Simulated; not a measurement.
# Single-point calculation of C$_{2}$H$_{5}$AlO

- system: C$_{2}$H$_{5}$AlO
- method: RKS B3LYP-D4/def2-TZVPP

The geometry comes from this level: PBE0-D4/def2-TZVP.

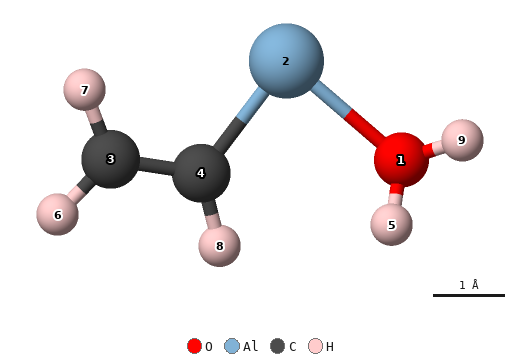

**Figure 1.** The structure (ball-and-stick view, seen on its broad side; atoms are numbered from 1 in the order of the input). Sticks mark near contacts.

## Input
```yaml
crystal:
  periodic: [false, false, false]
  atoms:
    - {symbol: O, position_ang: [-0.849261, 1.247664, -2.148137]}
    - {symbol: Al, position_ang: [-0.026103, 1.767865, -0.221392]}
    - {symbol: C, position_ang: [1.053740, -0.567953, 1.053543]}
    - {symbol: C, position_ang: [0.245417, -0.201166, 0.053235]}
    - {symbol: H, position_ang: [-0.640701, 0.397560, -2.553791]}
    - {symbol: H, position_ang: [1.292447, -1.602360, 1.299198]}
    - {symbol: H, position_ang: [1.529757, 0.174247, 1.697015]}
    - {symbol: H, position_ang: [-0.187862, -1.029555, -0.521599]}
    - {symbol: H, position_ang: [-0.890142, 1.919065, -2.835684]}
basis:
  gaussian: {orbitals: def2-TZVPP}
hamiltonian: {xc: {name: B3LYP}, dispersion: d4}
```

Run on 2 threads of Arm Neoverse V1, 23 GiB of memory available, shared host.

Launched with:
```bash
dft run in.yaml --threads 2 --pin off --events-out ev --progress --plain --max-ram 4352MiB
```

## Log
```
Functional definition: B3LYP
  name "B3LYP"
  cite "Stephens, Devlin, Chabalowski & Frisch, J. Phys. Chem. 98, 11623 (1994) doi:10.1021/j100096a001"
  cite "Becke, Phys. Rev. A 38, 3098 (1988) doi:10.1103/PhysRevA.38.3098"
  cite "Lee, Yang & Parr, Phys. Rev. B 37, 785 (1988) doi:10.1103/PhysRevB.37.785"
  cite "Vosko, Wilk & Nusair, Can. J. Phys. 58, 1200 (1980) doi:10.1139/p80-159"
  parameter a0 = 0.2
  parameter ax = 0.72
  parameter ac = 0.81
  exchange = (1 - a0 - ax)*slater_x + ax*b88_x + a0*exact_x
  correlation = (1 - ac)*vwn_rpa_c + ac*lyp_c
1099 factors; their error is unknown
mean field evaluation 1: about -10788.3248 eV, gradient 7.7e1 eV
mean field evaluation 2: about -10761.8017 eV, gradient 1.2e2 eV
mean field evaluation 4: about -10800.7804 eV, gradient 7.6e0 eV
mean field evaluation 8: about -10800.9047 eV, gradient 3.0e-1 eV
mean field evaluation 16: about -10800.9124 eV, gradient 1.1e-4 eV
mean field -10800.91240374 eV, -396.9262097160 hartree, gradient 3.2e-5 eV, S^2 0.000000; 0 other end points of the search recorded, 0 dependent functions left out
reference -10800.91266178 eV, -396.9262191990 hartree; 19, 19 occupied and 186, 186 virtual orbitals, 1099 factors
Total energy: -10801.17776741 eV, -396.9359616511 hartree
```

## Key numbers

| quantity | value |
| --- | --- |
| outcome | converged |
| total energy | −10801.1778 eV |
| mean-field energy | −10800.9127 eV |
| dispersion energy | −0.2651 eV |
| SCF solution under orbital rotations | stable |
| wall time | 2.8 s (CPU time 5.4 s) |
| peak memory | 0.31 GiB |
